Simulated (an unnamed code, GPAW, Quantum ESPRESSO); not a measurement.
# GaN: valence-band photoemission, part 2 of 8

Wanted: projected DOS of GaN, weighted into photoemission and X-ray emission spectra, at several levels of theory.

unnamed code, Quantum ESPRESSO 7.5 and GPAW 26.7.0; DFT, PBEsol, plane-wave PAW, default files, scalar-relativistic (the session's first sound run).

So far. Step 2 (Self-consistent run, DOS and bands): At this level the gap is 1.66 eV on the path.

## (3) With spin–orbit coupling

This step: DFT, PBEsol, plane-wave PAW, default files, with spin-orbit coupling (unnamed code).

Spin–orbit coupling splits and shifts levels of heavy atoms, so the bands are solved again with spinors.

The input, input.yaml:

```yaml
crystal:
  lattice:
    - [0.0, 2.2535006075, 2.2535006075]
    - [2.2535006075, 0.0, 2.2535006075]
    - [2.2535006075, 2.2535006075, 0.0]
  atoms:
    - { symbol: Ga, position: [0.0, 0.0, 0.0] }
    - { symbol: "N", position: [0.25, 0.25, 0.25] }
kpoints:
  mp_grid: { grid: [10, 10, 10] }
  band_path:
    path:
      - [[0.0, 0.0, 0.0], [-0.5, -0.5, 0.0], [-0.375, -0.375, 0.25]]
      - [[-0.375, 0.0, 0.375], [0.0, 0.0, 0.0], [0.0, 0.0, 0.5], [-0.5, -0.25, 0.25], [-0.5, -0.5, 0.0]]
    npoints: 15
scf:
  occupations: { method: fermi_dirac, width: 0.02 }
  n_extra_bands: 16
hamiltonian:
  xc: pbesol
  pseudopotentials: { kind: paw_fr }
output:
  forces: true
  stress: true
  dos:
    projected: true
    de: 0.05
    e_range: [-36, 12]
    nscf_kmesh: { grid: [18, 18, 18] }
    method: { smearing: { sigma: 0.08, scheme: gaussian } }
  fatbands: true
magnetization:
  noncollinear: true
  spin_orbit: true
```

The run is started by

```
dft run input.yaml --threads 4 --pin off --max-ram 8192MiB --backend cpu --events-out ev --progress --plain --runs-dir out
```

Numbers of over 12 decimals in the logs are rounded to 6 here.

The log of the run:

```text
[...]
non-collinear run that drives no moment, with spin-orbit: no starting moment large enough to seed its density (crystal.atoms[].spin), no starting occupations that ask for one, no magnetisation constraint and no magnetic field, so the semilocal B_xc is pinned to zero
Crystal: 2 atoms, lattice volume = 22.888 Å³
Basis set: ecut = 420 eV, 459 PW (Γ), exchange–correlation on 48×48×48 points (8 copies of the dense FFT grid, shifted against one another)
Bands: 34, of which v1, the nominal top of the filled ones, is band 18 counted from 1 (17 counted from 0)
Symmetry: 24 space group operations + 24 with time reversal
[...]
k-points: 47 of 1000 (time reversal used)
Projection manifold: j_resolved (fully-relativistic pseudo-atomic orbitals)
[...]
SCF iter   1: F=—  HF=-4123.459356 eV  |F-HF|=—  |Δ(HF+E_count)|=         —  Δρ=9.45e-2  dr2=1.94e0  dr2_m=0.00e0 (ungated)  ethr=3.10e-3  |M|=0.00e0 ∫|m|=0.00e0 μB  |m|>n=0.0e0 m-floor=0.0e0 τ_xc=0.0e0  β_m=0.30  ⟨swp⟩=5.8  Hψ=9371  notcnv=0  defer=154
[...]
SCF iter   7: F=-4122.911011 eV  HF=-4122.911011 eV  |F-HF|=9.91e-11  |Δ(HF+E_count)|=   3.69e-8  Δρ=4.70e-6  dr2=2.24e-9  dr2_m=0.00e0 (ungated)  ethr=5.56e-10  |M|=0.00e0 ∫|m|=0.00e0 μB  |m|>n=0.0e0 m-floor=0.0e0 τ_xc=0.0e0  ⟨swp⟩=9.4  Hψ=8370  notcnv=0
SCF 1 converged in 7 iterations: F = -4122.911011 eV  dr2 = 2.24e-9
[...]
NSCF: frozen V_eff on 92 k-points
[...]
SCF converged after 7 iterations
Magnetization: |M| = 0.0000 μB,  M = (+0.0000, +0.0000, +0.0000) μB
Absolute magnetization: 0.0000 μB (∫|m|)
  site 0: m = (+0.0000, +0.0000, +0.0000) μB, |m| = 0.0000 μB  (R = 0.81 Å)
  site 1: m = (+0.0000, +0.0000, +0.0000) μB, |m| = 0.0000 μB  (R = 0.81 Å)
Free energy (F): -4122.911011 eV
[...]
Internal energy: -4122.911011 eV  (E = F + TS)
E sigma→0 (E₀):  -4122.911011 eV
Fermi energy:    10.353309 eV
[...]
--- Stress (GPa, compression-positive) ---
       -1.130303      -0.000000      -0.000000
        0.000000      -1.130303       0.000000
       -0.000000       0.000000      -1.130303
  P = ⅓ Tr σ = -1.1303 GPa (-11.303 kbar)
--- Band table (eV; the first three rows and the last of 47) ---
  k-point 0: bands = [... 14 lower, 9.5131, 9.5131, 9.5131, 9.5131, 11.1741, 11.1741, 19.4915, 19.4915, ... 12 higher]
  k-point 1: bands = [... 14 lower, 9.3967, 9.3967, 9.4036, 9.4104, 12.0395, 12.0395, 19.1767, 19.1767, ... 12 higher]
  k-point 2: bands = [... 14 lower, 9.1281, 9.1281, 9.1384, 9.1491, 13.1108, 13.1108, 18.4224, 18.4224, ... 12 higher]
  k-point 46: bands = [... 14 lower, 5.8344, 5.8644, 5.9035, 5.9250, 15.2255, 15.2303, 17.6539, 17.6618, ... 12 higher]
```

Elapsed: 6.5 s, on 4 threads of INTEL XEON PLATINUM 8581C at 2.10GHz (Emerald Rapids), shared host; peak memory 0.5 GiB.

This step gave:

```yaml
free_energy: -4122.9110 eV
pressure: -1.130 GPa
gap_on_the_k_mesh: 1.661 eV
gap_on_the_path: 1.661 eV
least_direct_gap_on_the_path: 1.661 eV
```

Electronic bands along the path, in eV, zero at the valence-band maximum; v1 is the highest filled band, c1 the lowest empty one:

| point | v4 | v3 | v2 | v1 | c1 | c2 |
| --- | --- | --- | --- | --- | --- | --- |
| Γ | 0.00 | 0.00 | 0.00 | 0.00 | 1.66 | 1.66 |
| X | -2.76 | -2.76 | -2.71 | -2.71 | 3.22 | 3.22 |
| U | -4.34 | -4.29 | -2.20 | -2.20 | 4.87 | 4.87 |
| jump to K | -4.34 | -4.29 | -2.20 | -2.20 | 4.87 | 4.87 |
| Γ | 0.00 | 0.00 | 0.00 | 0.00 | 1.66 | 1.66 |
| L | -0.99 | -0.99 | -0.97 | -0.97 | 4.55 | 4.55 |
| W | -3.77 | -3.75 | -3.70 | -3.67 | 6.11 | 6.11 |
| X | -2.76 | -2.76 | -2.71 | -2.71 | 3.22 | 3.22 |

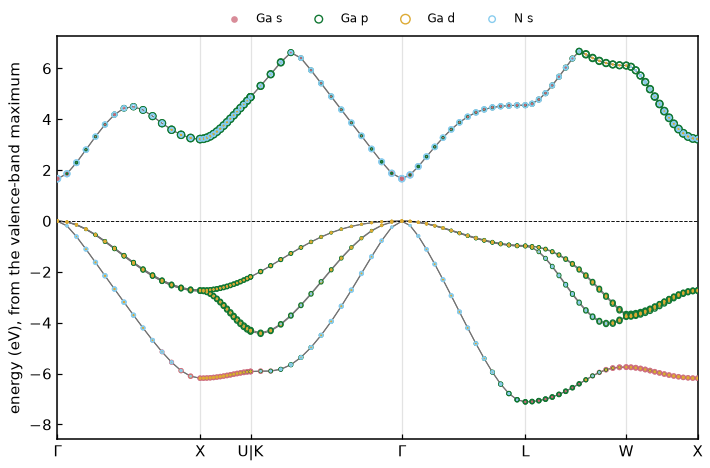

Electronic bands along the path; dots are coloured as in the legend, and their area grows with the weight.

Side by side:

| quantity | this run | base run | difference |
| --- | --- | --- | --- |
| gap on the path (eV) | 1.661 | 1.6646 | -0.00360 |
| least direct gap on the path (eV) | 1.661 | 1.6646 | -0.00360 |
| gap on the k-mesh (eV) | 1.6610 | 1.6646 | -0.00365 |

On this path the gap is direct, 1.66 eV, with the valence top at Γ and the conduction bottom at Γ.

## (4) With LDA

This step: DFT, LDA, plane-wave PAW, default files, scalar-relativistic (unnamed code).

The run is repeated with LDA on the same cell, to see how much the levels hang on the functional.

input.yaml, the sections that differ from step 3:

```yaml
scf:
  occupations: { method: fermi_dirac, width: 0.02 }
  n_extra_bands: 8
hamiltonian:
  xc: lda
  pseudopotentials: { kind: paw }
output:
  forces: true
  stress: true
  dos:
    projected: true
    de: 0.05
    e_range: [-36, 12]
    nscf_kmesh: { grid: [18, 18, 18] }
  fatbands: true
# crystal, kpoints: as in step 3
# magnetization: removed
```

The log of the run:

```text
[...]
Crystal: 2 atoms, lattice volume = 22.888 Å³
Basis set: ecut = 420 eV, 459 PW (Γ)
Bands: 17, of which v1, the nominal top of the filled ones, is band 9 counted from 1 (8 counted from 0)
Symmetry: 24 space group operations
[...]
k-points: 47 of 1000 (time reversal used)
[...]
SCF iter   1: F=—  HF=-4082.078627 eV  |F-HF|=—  |Δ(HF+E_count)|=         —  Δρ=1.33e-2  dr2=3.88e-2  ethr=1.77e-3  ⟨swp⟩=4.9  Hψ=3973  notcnv=0  defer=2
[...]
SCF iter   6: F=-4082.067114 eV  HF=-4082.067114 eV  |F-HF|=5.76e-10  |Δ(HF+E_count)|=   1.48e-8  Δρ=4.90e-6  dr2=1.65e-9  ethr=5.56e-10  ⟨swp⟩=7.1  Hψ=3143  notcnv=0
SCF 1 converged in 6 iterations: F = -4082.067114 eV  dr2 = 1.65e-9
[...]
SCF converged after 6 iterations
Free energy (F): -4082.067114 eV
[...]
Internal energy: -4082.067114 eV  (E = F + TS)
E sigma→0 (E₀):  -4082.067114 eV
Fermi energy:    10.157218 eV
[...]
--- Stress (GPa, compression-positive) ---
       -6.485318      -0.000000      -0.000000
       -0.000000      -6.485318       0.000000
       -0.000000       0.000000      -6.485318
  P = ⅓ Tr σ = -6.4853 GPa (-64.853 kbar)
--- Band table (eV; the first three rows and the last of 47) ---
  k-point 0: bands = [... 5 lower, -3.9908, 9.2798, 9.2798, 9.2798, 11.0121, 19.3981, 19.3981, 19.3981, ... 4 higher]
  k-point 1: bands = [... 5 lower, -3.9921, 8.1860, 9.1724, 9.1724, 11.8525, 18.8983, 19.5617, 19.5617, ... 4 higher]
  k-point 2: bands = [... 5 lower, -3.9910, 6.3673, 8.9060, 8.9060, 12.9034, 18.1283, 19.8277, 19.8277, ... 4 higher]
  k-point 46: bands = [... 5 lower, -1.8489, 3.4438, 5.6458, 5.6716, 15.0113, 17.3114, 19.8734, 20.2713, ... 4 higher]
```

The job ended after 1.5 s (4 threads; peak memory 0.38 GiB; 5.2 s of CPU time).

This step gave:

* free energy: -4082.0671 eV
* Fermi energy: 10.16 eV
* pressure: -6.485 GPa
* gap on the k-mesh: 1.732 eV
* gap on the path: 1.732 eV
* least direct gap on the path: 1.732 eV

The electronic bands at the labelled points (eV, zero at the valence-band maximum; v1 is the highest filled band, c1 the lowest empty one):

| point | v4 | v3 | v2 | v1 | c1 |
| --- | --- | --- | --- | --- | --- |
| Γ | -13.27 | 0.00 | 0.00 | 0.00 | 1.73 |
| X | -11.39 | -6.21 | -2.73 | -2.73 | 3.26 |
| U | -11.23 | -5.95 | -4.30 | -2.20 | 4.89 |
| jump to K | -11.23 | -5.95 | -4.30 | -2.20 | 4.89 |
| Γ | -13.27 | 0.00 | 0.00 | 0.00 | 1.73 |
| L | -11.87 | -7.12 | -0.98 | -0.98 | 4.53 |
| W | -11.10 | -5.78 | -3.74 | -3.69 | 6.12 |
| X | -11.39 | -6.21 | -2.73 | -2.73 | 3.26 |

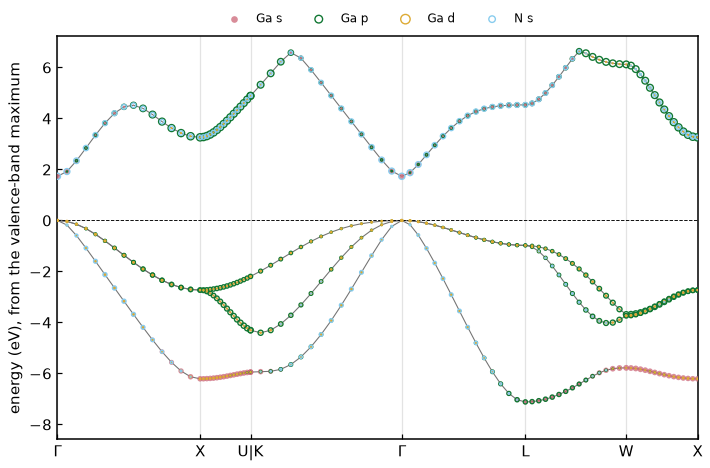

Electronic bands along the path; dots are coloured as in the legend, and their area grows with the weight.

The DOS has structure finer than the step of the table below, so its rows give means over 2 eV, whole bins alone (the curve runs from -17.3 to 12.8 eV). Peaks (eV: height): total -14.9: 8.81, -13.5: 27.5, -13.3: 26.3; N 2p -13.5: 0.694, -5.9: 1.29, -1.1: 1.19, 7.5: 0.716; Ga 4p -14.9: 1.01, 10.1: 1.07, 10.4: 1.15, 11.8: 0.901; Ga 3d -14.9: 4.44, -13.5: 26.7, -13.3: 26.0; Ga 4s -15.0: 0.287, -5.9: 0.817, 7.5: 0.850, 10.0: 0.192.

The DOS by E, zero at the valence-band maximum; means over each step; values in states/eV/cell:

| E (eV) | total | N 2p | Ga 4p | Ga 3d | Ga 4s | N 2s |
| --- | --- | --- | --- | --- | --- | --- |
| -16 | 0.307 | 5.2e-4 | 0.0538 | 0.0804 | 0.0465 | 0.124 |
| -14 | 4.82 | 0.0571 | 0.0927 | 4.39 | 0.0301 | 0.249 |
| -12 | 0.874 | 0.0154 | 0.124 | 0.455 | 0.0439 | 0.234 |
| -10 | 1.5e-4 | 0 | 2.4e-5 | 6.5e-5 | 0 | 6.0e-5 |
| -8 | 0.00439 | 0.00223 | 9.6e-4 | 0 | 0.00114 | 2.9e-5 |
| -6 | 0.734 | 0.389 | 0.0844 | 0.0129 | 0.212 | 0.0344 |
| -4 | 0.637 | 0.398 | 0.132 | 0.0148 | 0.0541 | 0.0361 |
| -2 | 1.31 | 1.01 | 0.219 | 0.0282 | 0.0327 | 0.0183 |
| 0 | 0.310 | 0.271 | 0.0232 | 0.00927 | 0.00210 | 0.00141 |
| 2 | 0.0120 | 0.00235 | 0.00112 | 3.2e-5 | 0.00378 | 0.00448 |
| 4 | 0.380 | 0.0642 | 0.144 | 0.00129 | 0.0514 | 0.0961 |
| 6 | 0.661 | 0.139 | 0.246 | 0.00271 | 0.116 | 0.0967 |
| 8 | 0.925 | 0.258 | 0.264 | 0.00283 | 0.295 | 0.0152 |
| 10 | 1.21 | 0.141 | 0.676 | 0.00136 | 0.0758 | 0.0479 |

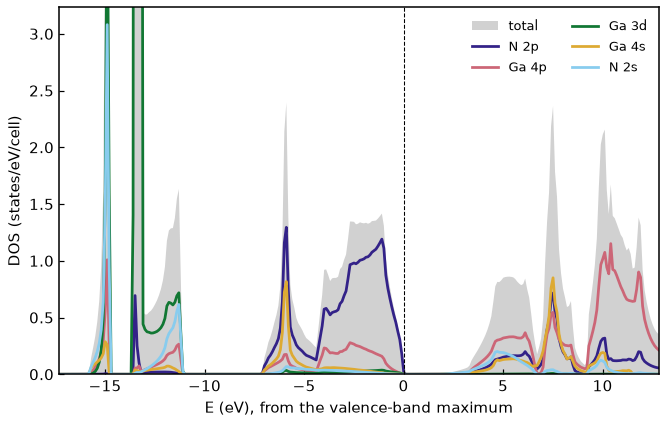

DOS against E. The peaks of deep states run off the scale.

Maxima picked by a test of local sharpness, so broad peaks and shoulders can be missing; peaks within 0.45 eV of a curve's cut are left out. Valence peaks, by row:

| photon energy (eV) | binding energy (eV) | height (% of the maximum within 13 eV) | main shell | its share (%) |
| --- | --- | --- | --- | --- |
| 21.2 | 5.915 | 67.08 | N 2p | 97.24 |
| 21.2 | 1.165 | 100 | N 2p | 97.78 |
| 150 | 14.87 | 39.17 | Ga 3d | 82.48 |
| 150 | 13.37 | 241.2 | Ga 3d | 99.58 |
| 150 | 5.915 | 4.885 | N 2p | 52.62 |
| 1487 | 14.92 | 45.47 | Ga 3d | 69.66 |
| 1487 | 13.37 | 239.2 | Ga 3d | 99.36 |
| 1487 | 5.915 | 9.534 | Ga 4s | 72.35 |
| 8048 | 14.97 | 79.33 | N 2s | 46.69 |
| 8048 | 13.37 | 129.1 | Ga 3d | 92.76 |
| 8048 | 11.67 | 39.22 | N 2s | 41.91 |
| 8048 | 5.915 | 100 | Ga 4s | 94.69 |

Spectra as before, but with a recipe of its own (widths, and in some runs the light), which changes peak heights and what is resolved: Gaussian 0.15 eV, Lorentzian 0.1 eV plus 0.03 times the binding energy, linear light, analyser at 0°, Fermi edge at 20 K; some photon energies differ too.

Side by side:

| quantity | this run | base run | difference |
| --- | --- | --- | --- |
| gap on the path (eV) | 1.7323 | 1.6646 | 0.0677 |
| least direct gap on the path (eV) | 1.7323 | 1.6646 | 0.0677 |
| gap on the k-mesh (eV) | 1.7323 | 1.6646 | 0.0677 |

The two runs differ clearly in the gap on the path: 1.73 eV against 1.66 eV.

At this level the gap is 1.73 eV on the path.

[end of part 2 of 8]

[Logs are printed without paths, hosts, clocks, repeated set-up lines and the standing remarks that a program may print on its own settings, such as how far it seeks lower states.]

[Hosts, paths, dates, database ids (printed as entryN), source tags and the programs' standing remarks are cut or masked in the printed files.]

[Maps of the electrostatic potential energy from the unnamed code leave out the sawtooth potential of an applied field or a dipole correction, so their vacuum need not be flat; work functions include it.]

[Peak lists hold at most the 14 tallest peaks of each spectrum; further lines can be left out.]
